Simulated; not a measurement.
# AlB2FH2OS: one molecule under many settings, part 2 of 2

Gaussian basis; the settings change from run to run. Earlier steps stand in the parts before.

## (7) RPBE/pcseg-2

The input, in.yaml:

```yaml
crystal:
  periodic: [false, false, false]
  atoms:
    - {symbol: F, position_ang: [-0.062852, 3.294582, -0.191323]}
    - {symbol: Al, position_ang: [0.167788, 1.667615, -0.046764]}
    - {symbol: B, position_ang: [1.513623, 0.073258, 0.404656]}
    - {symbol: O, position_ang: [0.474976, -0.812138, 0.161063]}
    - {symbol: B, position_ang: [-0.754565, -0.236595, -0.207603]}
    - {symbol: S, position_ang: [-2.188298, -1.226893, -0.555082]}
    - {symbol: H, position_ang: [2.573488, -0.380095, 0.720460]}
    - {symbol: H, position_ang: [-1.632060, -2.436734, -0.341205]}
basis:
  gaussian: {orbitals: pcseg-2}
hamiltonian: {xc: {name: RPBE}}
output: {forces: true}
```

Started as:

```
> dft run in.yaml --threads 4 --pin off --events-out ev --progress --plain --max-ram 10444MiB
```

Standard output, shortened:

```text
Functional definition: RPBE
  name "RPBE"
  cite "Hammer, Hansen & Nørskov, Phys. Rev. B 59, 7413 (1999) doi:10.1103/PhysRevB.59.7413"
  cite "Perdew, Burke & Ernzerhof, Phys. Rev. Lett. 77, 3865 (1996) doi:10.1103/PhysRevLett.77.3865"
[...]
1279 factors; their error is unknown
[...]
mean field -23586.04065318 eV, -866.7710068119 hartree, gradient 4.5e-5 eV, S^2 0.000000; 0 other end points of the search recorded, 0 dependent functions left out
[...]
reference -23586.04071052 eV, -866.7710089189 hartree; 29, 29 occupied and 187, 187 virtual orbitals, 1279 factors
Total energy: -23586.04071052 eV, -866.7710089189 hartree
Atom 0 at    -0.062852     3.294582    -0.191323 Å, force    -0.110248     0.747067    -0.067567 eV/Å
Atom 1 at     0.167788     1.667615    -0.046764 Å, force     0.062251    -0.321881     0.033179 eV/Å
Atom 2 at     1.513623     0.073258     0.404656 Å, force     0.497917     0.311914     0.122364 eV/Å
Atom 3 at     0.474976    -0.812138     0.161063 Å, force     0.173284    -0.695098     0.082341 eV/Å
Atom 4 at    -0.754565    -0.236595    -0.207603 Å, force    -0.416180     0.284019    -0.129186 eV/Å
Atom 5 at    -2.188298    -1.226893    -0.555082 Å, force    -0.475937     0.065617    -0.134930 eV/Å
Atom 6 at     2.573488    -0.380095     0.720460 Å, force     0.167179    -0.074901     0.049957 eV/Å
Atom 7 at    -1.632060    -2.436734    -0.341205 Å, force     0.101734    -0.316737     0.043841 eV/Å
Dipole moment:     0.058026    -0.341535     0.033017 e Å
```

Wall time 2.2 s (4 threads of Arm Neoverse V1, shared host); peak memory 0.42 GiB.

Largest force 0.758 eV/Å, dipole 1.67 D.

## (8) BHLYP/def2-mTZVPP

This run has charge +1, multiplicity 2, restricted open-shell orbitals, a point charge of 0.50 e beside it, the search for lower states set to off.

Edit in.yaml of step 7 so:

```diff
@@ -12,4 +12,7 @@
 basis:
-  gaussian: {orbitals: pcseg-2}
-hamiltonian: {xc: {name: RPBE}}
+  gaussian: {orbitals: def2-mTZVPP, point_charges: [{charge: 0.50, position_ang: [6.863, 0.771, 0.250]}]}
+total_charge: 1
+magnetization: {spin_polarized: false, initial_magnetization: 1}
+hamiltonian: {xc: {name: BHLYP}}
+scf: {lower_state_search: off}
 output: {forces: true}
```

Launched as before.

Standard output, shortened:

```text
Functional definition: BHLYP
  name "BHLYP"
  cite "Becke, J. Chem. Phys. 98, 1372 (1993) doi:10.1063/1.464304"
  cite "Becke, Phys. Rev. A 38, 3098 (1988) doi:10.1103/PhysRevA.38.3098"
  cite "Lee, Yang & Parr, Phys. Rev. B 37, 785 (1988) doi:10.1103/PhysRevB.37.785"
[...]
1302 factors; integrals over basis functions are off by at most 1.1e-3 eV
[...]
mean field -23574.53082304 eV, -866.3480283560 hartree, gradient 5.8e-6 eV, S^2 0.750000; 0 other end points of the search recorded, 0 dependent functions left out
[...]
reference -23574.53100589 eV, -866.3480350755 hartree; 29, 28 occupied and 116, 117 virtual orbitals, 1302 factors
Total energy: -23574.53100589 eV, -866.3480350755 hartree
Atom 0 at    -0.062852     3.294582    -0.191323 Å, force     0.250797    -1.318791     0.123143 eV/Å
Atom 1 at     0.167788     1.667615    -0.046764 Å, force    -0.646343     4.080482    -0.346030 eV/Å
Atom 2 at     1.513623     0.073258     0.404656 Å, force    -1.193897    -3.133049    -0.159065 eV/Å
Atom 3 at     0.474976    -0.812138     0.161063 Å, force     0.649946     1.098147     0.125112 eV/Å
Atom 4 at    -0.754565    -0.236595    -0.207603 Å, force     0.665016    -2.960412     0.334258 eV/Å
Atom 5 at    -2.188298    -1.226893    -0.555082 Å, force    -0.047181     1.028866    -0.065239 eV/Å
Atom 6 at     2.573488    -0.380095     0.720460 Å, force    -0.130699     0.920169    -0.083329 eV/Å
Atom 7 at    -1.632060    -2.436734    -0.341205 Å, force     0.287130     0.275376     0.067822 eV/Å
Dipole moment:     0.417412    -0.323614     0.147379 e Å
Checks for a lower state left out: stability, starts, cluster_reference, orbital_swaps, neighbouring_geometries, increment
```

Wall time 2.8 s (4 threads of Arm Neoverse V1, shared host); peak memory 0.42 GiB.

Largest force 4.146 eV/Å.

## (9) PBE-QIDH/def2-mTZVPP

Set apart from the defaults: the search for lower states set to full.

Edit in.yaml of step 8 so:

```diff
@@ -12,7 +12,5 @@
 basis:
-  gaussian: {orbitals: def2-mTZVPP, point_charges: [{charge: 0.50, position_ang: [6.863, 0.771, 0.250]}]}
-total_charge: 1
-magnetization: {spin_polarized: false, initial_magnetization: 1}
-hamiltonian: {xc: {name: BHLYP}}
-scf: {lower_state_search: off}
+  gaussian: {orbitals: def2-mTZVPP}
+hamiltonian: {xc: {name: PBE-QIDH}}
+scf: {lower_state_search: full}
 output: {forces: true}
```

Launched as before.

Standard output, shortened:

```text
Functional definition: PBE-QIDH
  name "PBE-QIDH"
  cite "Brémond, Sancho-García, Pérez-Jiménez & Adamo, J. Chem. Phys. 141, 031101 (2014) doi:10.1063/1.4890314"
  cite "Perdew, Burke & Ernzerhof, Phys. Rev. Lett. 77, 3865 (1996) doi:10.1103/PhysRevLett.77.3865"
[...]
1302 factors; integrals over basis functions are off by at most 1.1e-3 eV
[...]
mean field -23558.73814116 eV, -865.7676580016 hartree, gradient 7.1e-6 eV, S^2 0.000000; 0 other end points of the search recorded, 0 dependent functions left out
14 core orbitals not correlated: weight in the atoms' cores, before any rotation towards them, 1.000 or more for the frozen orbitals, at most 0.000 for the correlated occupied ones
reference -23558.73815495 eV, -865.7676585081 hartree; 15, 15 occupied and 116, 116 virtual orbitals, 1302 factors
second order -23.98387985 eV of doubles, -0.00000000 eV of singles
[...]
Total energy: -23566.73278156 eV, -866.0614556173 hartree
Atom 0 at    -0.062852     3.294582    -0.191323 Å, force    -0.012165     0.113635    -0.008981 eV/Å
Atom 1 at     0.167788     1.667615    -0.046764 Å, force     0.029569    -0.117825     0.013960 eV/Å
Atom 2 at     1.513623     0.073258     0.404656 Å, force     0.121595    -0.059165     0.036612 eV/Å
Atom 3 at     0.474976    -0.812138     0.161063 Å, force    -0.095149    -0.004583    -0.026044 eV/Å
Atom 4 at    -0.754565    -0.236595    -0.207603 Å, force     0.175944     0.054109     0.046042 eV/Å
Atom 5 at    -2.188298    -1.226893    -0.555082 Å, force     0.016738    -0.214413     0.015235 eV/Å
Atom 6 at     2.573488    -0.380095     0.720460 Å, force    -0.176856     0.073393    -0.052622 eV/Å
Atom 7 at    -1.632060    -2.436734    -0.341205 Å, force    -0.059675     0.154848    -0.024202 eV/Å
Dipole moment:     0.098165    -0.274832     0.040823 e Å
```

It took 6.5 s on 4 threads of Arm Neoverse V1, shared host; peak memory 0.51 GiB.

Largest force 0.216 eV/Å, dipole 1.42 D.

## (10) wB97X-V/cc-pVTZ

Set apart from the defaults: multiplicity 3, a point charge of 2.00 e beside it.

Edit in.yaml of step 9 so:

```diff
@@ -12,5 +12,5 @@
 basis:
-  gaussian: {orbitals: def2-mTZVPP}
-hamiltonian: {xc: {name: PBE-QIDH}}
-scf: {lower_state_search: full}
+  gaussian: {orbitals: cc-pVTZ, point_charges: [{charge: 2.00, position_ang: [6.422, -0.419, -0.565]}]}
+magnetization: {spin_polarized: true, initial_magnetization: 2}
+hamiltonian: {xc: {name: wB97X-V}}
 output: {forces: true}
```

Launched as before.

Standard output, shortened:

```text
Functional definition: wB97X-V
  name "wB97X-V"
  cite "Mardirossian & Head-Gordon, Phys. Chem. Chem. Phys. 16, 9904 (2014) doi:10.1039/C3CP54374A"
  cite "Becke, J. Chem. Phys. 107, 8554 (1997) doi:10.1063/1.475007"
  cite "Vydrov & Van Voorhis, J. Chem. Phys. 133, 244103 (2010) doi:10.1063/1.3521275"
[...]
      + integral(e_c_pw_opposite_spin*poly(b97_u_opposite, cos0, cos1)) + vv10(b, c)
1423 factors; their error is unknown
281 factors; integrals over basis functions are off by at most 1.1e-5 eV
[...]
mean field -23580.55162501 eV, -866.5692887471 hartree, gradient 5.3e-5 eV, S^2 2.010191; 2 other end points of the search recorded, 0 dependent functions left out
[...]
reference -23580.55162396 eV, -866.5692887086 hartree; 30, 28 occupied and 186, 188 virtual orbitals, 1423 factors
Total energy: -23580.55162396 eV, -866.5692887086 hartree
Atom 0 at    -0.062852     3.294582    -0.191323 Å, force     0.241826    -0.028963     0.035628 eV/Å
Atom 1 at     0.167788     1.667615    -0.046764 Å, force    -0.374886     1.413695    -0.097302 eV/Å
Atom 2 at     1.513623     0.073258     0.404656 Å, force    -0.033000    -0.168706    -0.183479 eV/Å
Atom 3 at     0.474976    -0.812138     0.161063 Å, force    -1.373860    -1.211709    -0.392903 eV/Å
Atom 4 at    -0.754565    -0.236595    -0.207603 Å, force     1.345444    -1.405873     0.476123 eV/Å
Atom 5 at    -2.188298    -1.226893    -0.555082 Å, force    -0.247271     0.561008    -0.113320 eV/Å
Atom 6 at     2.573488    -0.380095     0.720460 Å, force     0.525269     0.639055     0.149538 eV/Å
Atom 7 at    -1.632060    -2.436734    -0.341205 Å, force     0.208908     0.185761     0.065934 eV/Å
Dipole moment:    -0.901188    -0.176912    -0.038728 e Å
```

Wall time 20 s (4 threads of Arm Neoverse V1, shared host); peak memory 1 GiB.

Largest force 2.003 eV/Å, dipole 4.42 D, ⟨S²⟩ 2.010.

## (11) The runs in one table

```
               level  charge  multiplicity               geometry  functions  energy (eV)   time
     wB97/def2-TZVPD       0             3                 shaken        261   -23583.673   27 s
      wB97X-V/6-31G*       0             1                 scaled        102   -23578.259   31 s
     revPBE/def2-SVP       0             1                 scaled        102   -23568.690  0.8 s
 wB97M-V/def2-mTZVPP       0             1                relaxed        145   -23584.597    7 s
       HF/def2-TZVPD       0             1                relaxed        261   -23525.028    4 s
        RPBE/pcseg-2       0             1                relaxed        216   -23586.041  2.2 s
   BHLYP/def2-mTZVPP       1             2  relaxed, point charge        145   -23574.531  2.8 s
PBE-QIDH/def2-mTZVPP       0             1                relaxed        145   -23566.733  6.5 s
     wB97X-V/cc-pVTZ       0             3  relaxed, point charge        216   -23580.552   20 s
```

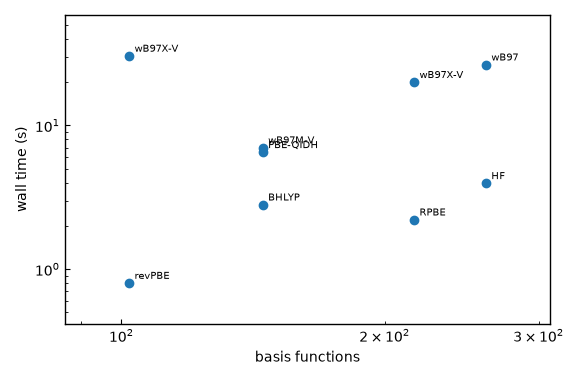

Wall time against the number of basis functions (shared host).

## (12) Results

What follows sums up all 2 parts.

```
                                         quantity                   value
                                             runs                       9
                                         quickest  revPBE/def2-SVP, 0.8 s
                                          slowest    wB97X-V/6-31G*, 31 s
spread of total energies, same state and geometry                 61.0 eV
                  dipole, same state and geometry          1.19 to 1.67 D
```

What this shows: Run time spans a factor of 38, from revPBE/def2-SVP to wB97X-V/6-31G*. The jobs differ in tasks and options as well as level. The totals spread over 61 eV; they can't be compared across methods or bases. At the PBE0-D4/def2-TZVP geometry and in the same state, the sound runs without point charges leave forces up to 0.86 eV/Å (HF/def2-TZVPD), against 2.1 eV/Å where the atoms were moved. At that geometry and state the dipole changes by 40 % between the lowest and highest value.
